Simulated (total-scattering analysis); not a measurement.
# Liquid Fe₃₂Ni₁₀Cr₅₈: partial g(r) and coordination numbers

Liquid Fe₃₂Ni₁₀Cr₅₈ at 1390 K, in a periodic box of 400 atoms; classical molecular dynamics, 2NN MEAM potential (Wang, Kwon, Kim and Lee, npj Comput. Mater. 9, 60 (2023)). The density is 6.90 g/cm³. All curves are averages over 8.0 ps. How it was made: 400 atoms placed at random at 6.67 g/cm³, melted at 2940 K for 8 ps, cooled at 100 K/ps. Whether it lies above its melting point isn't tested.

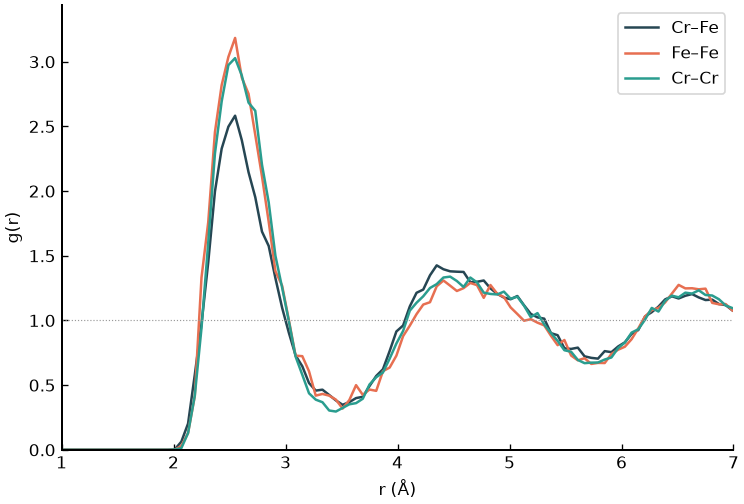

The Cr–Fe curve has its first peak at 2.54 Å and its first minimum at 3.54 Å. Counting up to there gives 4.00 Fe atoms around each Cr. The count from the other side follows from the composition: 4.00 × 0.583/0.315 = 7.41 Cr around each Fe. g(r) doesn't fall to zero there (it stays at 0.38), so the count depends somewhat on where the shell is taken to end. At larger r the curves settle towards 1, since the order is only local. Pairs with Ni aren't drawn. Where g is still large at the end of a shell, the count depends much on where that end is set.

```
pair a–b  first peak (Å)  end of the first shell (Å)  g there  b around a  a around b
   Cr–Fe            2.54                        3.54     0.38        4.00        7.41
   Fe–Fe            2.54                        3.50     0.38        4.53        4.53
   Cr–Cr            2.56                        3.46     0.31        8.01        8.01
```

Measured cost: 4.1 min on 1 thread of Arm Neoverse V1, shared host (LAMMPS, dynamics of 37778 steps in all, Cr233Fe126Ni41, 400 atoms).
